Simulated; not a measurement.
**CH$_{6}$ClGaO: geometry relaxation**

The run: geometry relaxation of CH$_{6}$ClGaO. Method and program: RKS PBE0-D4/def2-SVP.

The input holds or restrains some coordinates. Figures and captions count atoms from 1; the log counts them from 0 in places.

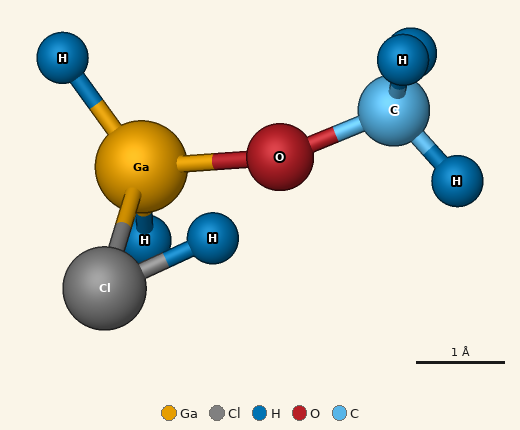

The starting structure (ball-and-stick view, seen at a tilt). Sticks mark near contacts. Bond lengths as drawn: Cl–Ga 2.33 Å, Cl–H 1.37 Å, C–H 1.09 Å, C–O 1.41 Å, Ga–H 1.55 Å and Ga–O 1.84 Å.

## Input
```yaml
crystal:
  periodic: [false, false, false]
  atoms:
    - {symbol: Ga, position_ang: [-1.234100, -0.330700, -0.908100]}
    - {symbol: Cl, position_ang: [0.127800, 0.694300, -2.496900]}
    - {symbol: H, position_ang: [-1.393400, -1.829400, -1.259500]}
    - {symbol: H, position_ang: [-2.477500, 0.553800, -0.649000]}
    - {symbol: H, position_ang: [0.665400, 0.613700, -1.239300]}
    - {symbol: O, position_ang: [0.252400, 0.085500, 0.101400]}
    - {symbol: C, position_ang: [0.887000, 0.057100, 1.365100]}
    - {symbol: H, position_ang: [0.246100, -0.422000, 2.107800]}
    - {symbol: H, position_ang: [1.102500, 1.078800, 1.687900]}
    - {symbol: H, position_ang: [1.823800, -0.501100, 1.290500]}
basis:
  gaussian: {orbitals: def2-SVP}
hamiltonian: {xc: pbe0, dispersion: d4}
relax: {f_tol: 0.04, max_steps: 150, escape_saddle: false, constraints: [{distance: [0, 5]}, {distance: [1, 4]}, {distance: [0, 1]}, {distance: [4, 5]}]}
```

Launch command:
```bash
dft run in.yaml --threads 8 --pin off --events-out ev --progress --plain --max-ram 19148MiB
```

## The program's output
```
Functional definition: PBE0
  name "PBE0"
  cite "Adamo & Barone, J. Chem. Phys. 110, 6158 (1999) doi:10.1063/1.478522"
  cite "Perdew, Burke & Ernzerhof, Phys. Rev. Lett. 77, 3865 (1996) doi:10.1103/PhysRevLett.77.3865"
  parent pbe
  parameter a = 0.25
  parameter kappa = 0.804
  parameter beta = 0.06672455060314922
  exchange = (1 - a)*pbe_x(kappa = kappa, mu = beta*pi^2/3) + a*exact_x
  correlation = pbe_c(beta = beta)
1144 factors; integrals over basis functions are off by at most 3.1e-4 eV
mean field evaluation 1: about -68050.7106 eV, gradient 4.7e1 eV
mean field evaluation 2: about -68042.7263 eV, gradient 8.1e1 eV
mean field evaluation 4: about -68055.0072 eV, gradient 3.5e0 eV
mean field evaluation 8: about -68055.0452 eV, gradient 1.9e-1 eV
mean field evaluation 16: about -68055.0453 eV, gradient 5.8e-6 eV
mean field -68055.04527422 eV, -2500.9767844612 hartree, gradient 5.8e-6 eV, S^2 0.000000; 0 other end points of the search recorded, 0 dependent functions left out
the calculation of the forces begins
reference -68055.04530518 eV, -2500.9767855990 hartree; 34, 34 occupied and 74, 74 virtual orbitals, 1144 factors
relax step   1: F+E_penalty+E_count = -68055.21765554 eV  Δ(F+E_penalty+E_count) = +0.000e0 eV  max|allowed force component| = 1.097e0 eV/Å  Δτ_max = 0.0000 Å  (26 SCF iters, accepted)
  distance Ga 0 - O 5 held at 1.844450 Å   reaction = -9.6172e-1 eV/Å
  distance Cl 1 - H 4 held at 1.370061 Å   reaction = -9.3679e-1 eV/Å
  distance Ga 0 - Cl 1 held at 2.330168 Å   reaction = -1.2332e0 eV/Å
  distance H 4 - O 5 held at 1.499013 Å   reaction = +6.8204e-1 eV/Å
these checks for a lower state are left out or cut short: starts, cluster_reference, orbital_swaps, neighbouring_geometries, increment
1144 factors; integrals over basis functions are off by at most 3.2e-4 eV
mean field -68055.10383449 eV, -2500.9789365115 hartree, gradient 1.6e-5 eV, S^2 0.000000; 0 other end points of the search recorded, 0 dependent functions left out
the calculation of the forces begins
reference -68055.10386517 eV, -2500.9789376388 hartree; 34, 34 occupied and 74, 74 virtual orbitals, 1144 factors
relax step   2: F+E_penalty+E_count = -68055.27760695 eV  Δ(F+E_penalty+E_count) = -5.995e-2 eV  max|allowed force component| = 5.363e-1 eV/Å  Δτ_max = 0.0835 Å  (29 SCF iters, accepted)
  distance Ga 0 - O 5 held at 1.844450 Å   reaction = -1.0775e0 eV/Å
  distance Cl 1 - H 4 held at 1.370061 Å   reaction = -9.4127e-1 eV/Å
  distance Ga 0 - Cl 1 held at 2.330168 Å   reaction = -1.1844e0 eV/Å
  distance H 4 - O 5 held at 1.499013 Å   reaction = +5.5861e-1 eV/Å
these checks for a lower state are left out or cut short: starts, cluster_reference, orbital_swaps, neighbouring_geometries, increment
1144 factors; integrals over basis functions are off by at most 3.2e-4 eV
mean field -68055.12057329 eV, -2500.9795516510 hartree, gradient 1.5e-5 eV, S^2 0.000000; 0 other end points of the search recorded, 0 dependent functions left out
the calculation of the forces begins
reference -68055.12060384 eV, -2500.9795527736 hartree; 34, 34 occupied and 74, 74 virtual orbitals, 1144 factors
relax step   3: F+E_penalty+E_count = -68055.29424868 eV  Δ(F+E_penalty+E_count) = -1.664e-2 eV  max|allowed force component| = 2.600e-1 eV/Å  Δτ_max = 0.0282 Å  (30 SCF iters, accepted)
  distance Ga 0 - O 5 held at 1.844450 Å   reaction = -9.6357e-1 eV/Å
  distance Cl 1 - H 4 held at 1.370061 Å   reaction = -8.9179e-1 eV/Å
  distance Ga 0 - Cl 1 held at 2.330168 Å   reaction = -1.2115e0 eV/Å
  distance H 4 - O 5 held at 1.499013 Å   reaction = +6.1059e-1 eV/Å
these checks for a lower state are left out or cut short: starts, cluster_reference, orbital_swaps, neighbouring_geometries, increment
1144 factors; integrals over basis functions are off by at most 3.1e-4 eV
mean field evaluation 32: about -68055.1128 eV, gradient 5.9e-2 eV
mean field -68055.13197773 eV, -2500.9799707562 hartree, gradient 1.4e-5 eV, S^2 0.000000; 0 other end points of the search recorded, 0 dependent functions left out
the calculation of the forces begins
reference -68055.13200807 eV, -2500.9799718714 hartree; 34, 34 occupied and 74, 74 virtual orbitals, 1144 factors
relax step   4: F+E_penalty+E_count = -68055.30591926 eV  Δ(F+E_penalty+E_count) = -1.167e-2 eV  max|allowed force component| = 4.382e-1 eV/Å  Δτ_max = 0.0837 Å  (28 SCF iters, accepted)
  distance Ga 0 - O 5 held at 1.844450 Å   reaction = -1.0098e0 eV/Å
  distance Cl 1 - H 4 held at 1.370061 Å   reaction = -9.0799e-1 eV/Å
  distance Ga 0 - Cl 1 held at 2.330168 Å   reaction = -1.1480e0 eV/Å
  distance H 4 - O 5 held at 1.499013 Å   reaction = +3.9989e-1 eV/Å
these checks for a lower state are left out or cut short: starts, cluster_reference, orbital_swaps, neighbouring_geometries, increment
1144 factors; integrals over basis functions are off by at most 3.1e-4 eV
mean field -68055.13295719 eV, -2500.9800067507 hartree, gradient 1.3e-5 eV, S^2 0.000000; 0 other end points of the search recorded, 0 dependent functions left out
the calculation of the forces begins
reference -68055.13298733 eV, -2500.9800078583 hartree; 34, 34 occupied and 74, 74 virtual orbitals, 1144 factors
relax step   5: F+E_penalty+E_count = -68055.30744927 eV  Δ(F+E_penalty+E_count) = -1.530e-3 eV  max|allowed force component| = 1.914e-1 eV/Å  Δτ_max = 0.0341 Å  (29 SCF iters, accepted)
  distance Ga 0 - O 5 held at 1.844450 Å   reaction = -7.4858e-1 eV/Å
  distance Cl 1 - H 4 held at 1.370061 Å   reaction = -8.0600e-1 eV/Å
  distance Ga 0 - Cl 1 held at 2.330168 Å   reaction = -1.1929e0 eV/Å
  distance H 4 - O 5 held at 1.499013 Å   reaction = +4.5467e-1 eV/Å
these checks for a lower state are left out or cut short: starts, cluster_reference, orbital_swaps, neighbouring_geometries, increment
1144 factors; integrals over basis functions are off by at most 3.1e-4 eV
mean field -68055.13654182 eV, -2500.9801384837 hartree, gradient 1.4e-5 eV, S^2 0.000000; 0 other end points of the search recorded, 0 dependent functions left out
the calculation of the forces begins
reference -68055.13657197 eV, -2500.9801395916 hartree; 34, 34 occupied and 74, 74 virtual orbitals, 1144 factors
relax step   6: F+E_penalty+E_count = -68055.31094055 eV  Δ(F+E_penalty+E_count) = -3.491e-3 eV  max|allowed force component| = 1.914e-2 eV/Å  Δτ_max = 0.0125 Å  (29 SCF iters, accepted)
  distance Ga 0 - O 5 held at 1.844450 Å   reaction = -8.3915e-1 eV/Å
  distance Cl 1 - H 4 held at 1.370061 Å   reaction = -8.2830e-1 eV/Å
  distance Ga 0 - Cl 1 held at 2.330168 Å   reaction = -1.1824e0 eV/Å
  distance H 4 - O 5 held at 1.499013 Å   reaction = +5.0876e-1 eV/Å
1144 factors; integrals over basis functions are off by at most 3.1e-4 eV
mean field evaluation 64: about -68055.1365 eV, gradient 1.5e-3 eV
```

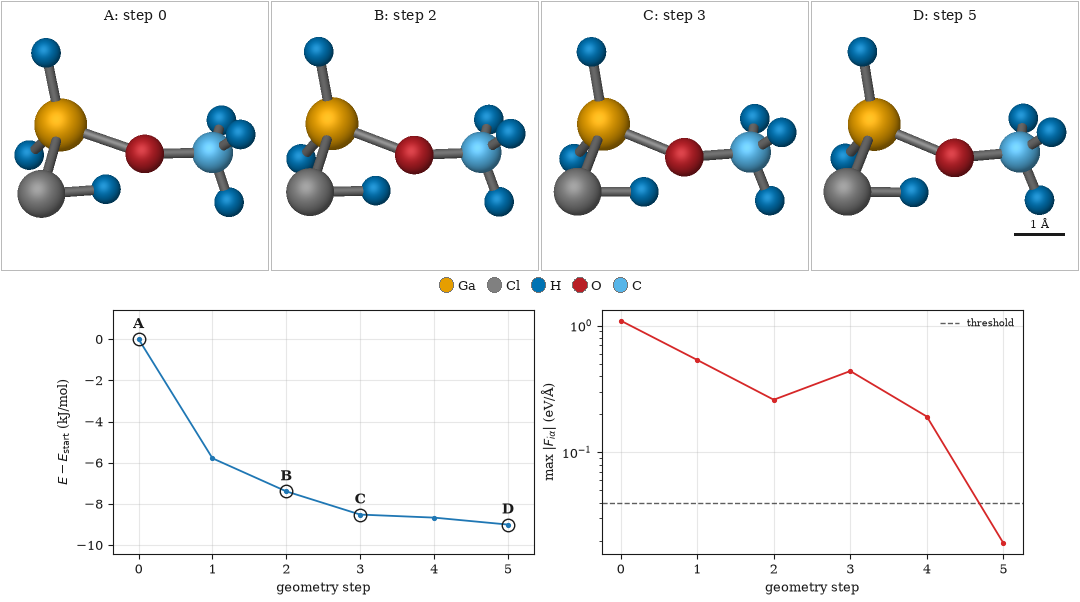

Frames of the restrained relaxation (ball-and-stick view, seen at an oblique angle) above the curves, on which the letters mark them (the first geometry is step 0 here and step 1 in the log).

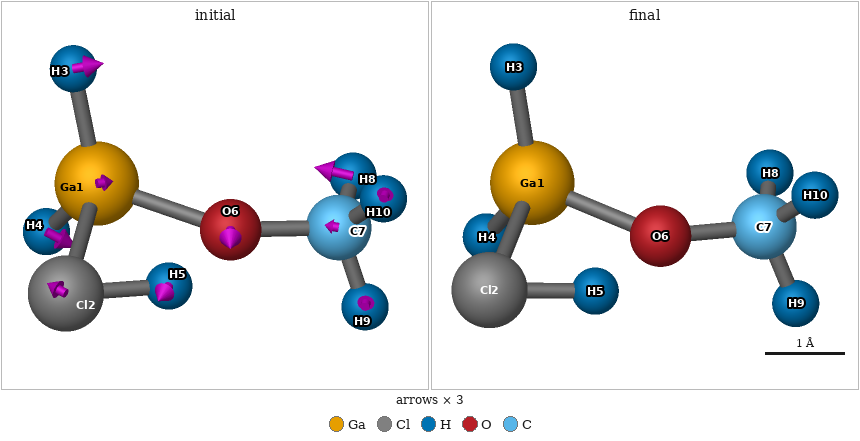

Before (left) and after (right) the restrained relaxation, at one scale (ball-and-stick view, seen at an oblique angle). The pink arrows give the displacements, magnified 3 times. The energy falls by 9.00 kJ/mol in 5 geometry steps. The largest force component goes from 1.1 to 0.019 eV/Å. The largest move after the best rigid fit is that of H8, 0.17 Å. Largest moves by element: H 0.17 Å, O 0.14 Å, Cl 0.10 Å, Ga 0.08 Å, C 0.06 Å. Among the contacts that change: O6–C7 1.414 → 1.394 Å, Ga1–H3 1.548 → 1.567 Å, C7–H10 1.093 → 1.105 Å. Among the angles that change: Ga1–O6–C7 147.8° → 135.7°, H3–Ga1–H4 120.6° → 126.9°, Ga1–Cl2–H5 65.0° → 68.4°. (Atoms are counted from 1 in the order of the input.)

```
mean field -68055.13654182 eV, -2500.9801384837 hartree, gradient 1.4e-5 eV, S^2 0.000000; 1 other end points of the search recorded, 0 dependent functions left out
the calculation of the forces begins
reference -68055.13657197 eV, -2500.9801395916 hartree; 34, 34 occupied and 74, 74 virtual orbitals, 1144 factors
Total energy: -68055.31097070 eV, -2500.9865486266 hartree
Atom 0 at    -1.209773    -0.338797    -0.836435 Å, force    -1.350268    -0.728396     0.468403 eV/Å
Atom 1 at     0.038992     0.662737    -2.529715 Å, force     0.221321     0.507399    -1.578687 eV/Å
Atom 2 at    -1.289033    -1.865384    -1.178847 Å, force     0.003761     0.000605    -0.003086 eV/Å
Atom 3 at    -2.411447     0.620424    -0.535455 Å, force     0.004257     0.003237    -0.001080 eV/Å
Atom 4 at     0.715317     0.661410    -1.338224 Å, force     0.287082    -0.174537     1.179288 eV/Å
Atom 5 at     0.351013     0.142893     0.020254 Å, force     0.831300     0.389918    -0.077423 eV/Å
Atom 6 at     0.845802     0.049922     1.319837 Å, force    -0.019142    -0.004921    -0.006632 eV/Å
Atom 7 at     0.124965    -0.449025     1.991729 Å, force     0.009801     0.002566     0.006224 eV/Å
Atom 8 at     1.051650     1.050564     1.739884 Å, force     0.007008     0.000130     0.006267 eV/Å
Atom 9 at     1.782514    -0.534745     1.346871 Å, force     0.004880     0.003999     0.006725 eV/Å
Dipole moment:     0.244145     0.064422     0.195468 e Å
```

## Trajectory as extended XYZ (Å, eV, eV/Å), 6 frames, from step=1 to step=6
```
10
Properties=species:S:1:pos:R:3:forces:R:3 step=1 energy=-68055.21766
Ga   -1.2341   -0.3307   -0.9081   -1.4618  -0.8405   0.7075
Cl    0.1278    0.6943   -2.4969    0.1946   0.4718  -1.5017
H    -1.3934   -1.8294   -1.2595    0.1765  -0.3240  -0.1619
H    -2.4775    0.5538   -0.6490   -0.1395   0.3759   0.0177
H     0.6654    0.6137   -1.2393    0.4418  -0.1807   1.5045
O     0.2524    0.0855    0.1014    1.2005   0.5544  -0.0636
C     0.8870    0.0571    1.3651   -0.6367  -0.0115  -1.0968
H     0.2461   -0.4220    2.1078   -0.1647  -0.1489   0.2870
H     1.1025    1.0788    1.6879    0.0933   0.2796   0.2121
H     1.8238   -0.5011    1.2905    0.2960  -0.1761   0.0953
10
Properties=species:S:1:pos:R:3:forces:R:3 step=2 energy=-68055.27761
Ga   -1.2650   -0.3578   -0.8578   -1.3233  -0.6879   0.3459
Cl    0.0799    0.6629   -2.4638    0.3003   0.5908  -1.7746
H    -1.3240   -1.8684   -1.2826   -0.0257   0.0455   0.0864
H    -2.4619    0.6355   -0.6411    0.0332  -0.0789   0.0541
H     0.7024    0.6336   -1.2437    0.0920  -0.2959   1.3182
O     0.2573    0.0922    0.0814    1.2636   0.5167   0.2196
C     0.8751    0.0573    1.3432   -0.4404  -0.0650  -0.5363
H     0.2245   -0.4265    2.0857   -0.0276  -0.0468   0.1353
H     1.0938    1.0790    1.6888    0.0342   0.0766   0.0926
H     1.8180   -0.5078    1.2898    0.0937  -0.0553   0.0589
10
Properties=species:S:1:pos:R:3:forces:R:3 step=3 energy=-68055.29425
Ga   -1.2493   -0.3496   -0.8628   -1.3910  -0.7429   0.4398
Cl    0.0755    0.6672   -2.4878    0.2679   0.5476  -1.6642
H    -1.3148   -1.8679   -1.2562   -0.0123   0.0500   0.0404
H    -2.4499    0.6315   -0.6160    0.0356  -0.0532   0.0141
H     0.6935    0.6351   -1.2654    0.2149  -0.2395   1.3159
O     0.2752    0.1024    0.0719    1.0843   0.4959  -0.0212
C     0.8666    0.0546    1.3384   -0.2150  -0.0319  -0.2600
H     0.2047   -0.4325    2.0735   -0.0042  -0.0115   0.0386
H     1.0868    1.0734    1.7017    0.0077  -0.0027   0.0494
H     1.8117   -0.5143    1.3026    0.0122  -0.0119   0.0471
10
Properties=species:S:1:pos:R:3:forces:R:3 step=4 energy=-68055.30592
Ga   -1.2231   -0.3424   -0.8440   -1.3131  -0.7161   0.4680
Cl    0.0408    0.6613   -2.5247    0.2336   0.5174  -1.6001
H    -1.2916   -1.8633   -1.2025   -0.0161  -0.0342   0.0053
H    -2.4190    0.6258   -0.5633   -0.0325   0.0073   0.0176
H     0.7017    0.6538   -1.3246    0.2908  -0.1871   1.2331
O     0.3293    0.1336    0.0310    1.0916   0.4268   0.2730
C     0.8579    0.0521    1.3323   -0.3090  -0.0304  -0.4382
H     0.1477   -0.4440    2.0133   -0.0216  -0.0249   0.0650
H     1.0638    1.0558    1.7395    0.0278   0.0413  -0.0057
H     1.7925   -0.5327    1.3431    0.0486  -0.0001  -0.0180
10
Properties=species:S:1:pos:R:3:forces:R:3 step=5 energy=-68055.30745
Ga   -1.2052   -0.3378   -0.8324   -1.3773  -0.7282   0.4504
Cl    0.0374    0.6622   -2.5311    0.2384   0.5083  -1.5533
H    -1.2871   -1.8651   -1.1787    0.0081   0.0215   0.0104
H    -2.4099    0.6215   -0.5326    0.0290  -0.0150   0.0006
H     0.7185    0.6622   -1.3424    0.2888  -0.1586   1.1309
O     0.3581    0.1466    0.0182    0.6241   0.3004  -0.0988
C     0.8366    0.0459    1.3211    0.1914   0.0827  -0.0002
H     0.1238   -0.4526    2.0036   -0.0255   0.0135  -0.1014
H     1.0506    1.0461    1.7327   -0.0198   0.0552   0.0955
H     1.7773   -0.5289    1.3416    0.0426  -0.0797   0.0660
10
Properties=species:S:1:pos:R:3:forces:R:3 step=6 energy=-68055.31094
Ga   -1.2098   -0.3388   -0.8364   -1.3503  -0.7284   0.4684
Cl    0.0390    0.6627   -2.5297    0.2213   0.5074  -1.5787
H    -1.2890   -1.8654   -1.1788    0.0038   0.0006  -0.0031
H    -2.4114    0.6204   -0.5355    0.0043   0.0032  -0.0011
H     0.7153    0.6614   -1.3382    0.2871  -0.1745   1.1793
O     0.3510    0.1429    0.0203    0.8313   0.3899  -0.0774
C     0.8458    0.0499    1.3198   -0.0191  -0.0049  -0.0066
H     0.1250   -0.4490    1.9917    0.0098   0.0026   0.0062
H     1.0516    1.0506    1.7399    0.0070   0.0001   0.0063
H     1.7825   -0.5347    1.3469    0.0049   0.0040   0.0067
```

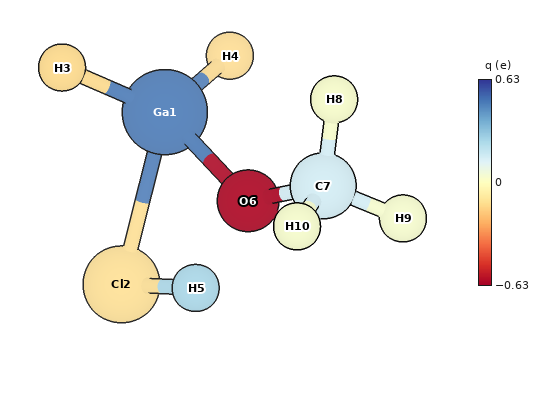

Mulliken charges, as the colour of each atom (ball-and-stick view, seen at a tilt; atoms are numbered from 1 in the order of the input; Mulliken charges depend strongly on the basis). By element: Ga +0.49, Cl −0.13, H −0.14 to +0.26, O −0.60 and C +0.15 e.

## Results in brief

- outcome: converged under the restraints of the input
- total energy: −68055.3110 eV
- mean-field energy: −68055.1366 eV
- dispersion energy: −0.1744 eV
- SCF solution under orbital rotations: stable
- largest force (length of the vector) at the end, held atoms and coordinates included: 1.673 eV/Å
- dipole moment: 1.53 D
- hardware: 8 threads of Intel Xeon, 31 GiB of memory available, shared host
- wall time: 4.9 s (CPU time 27 s)
- peak memory: 0.28 GiB
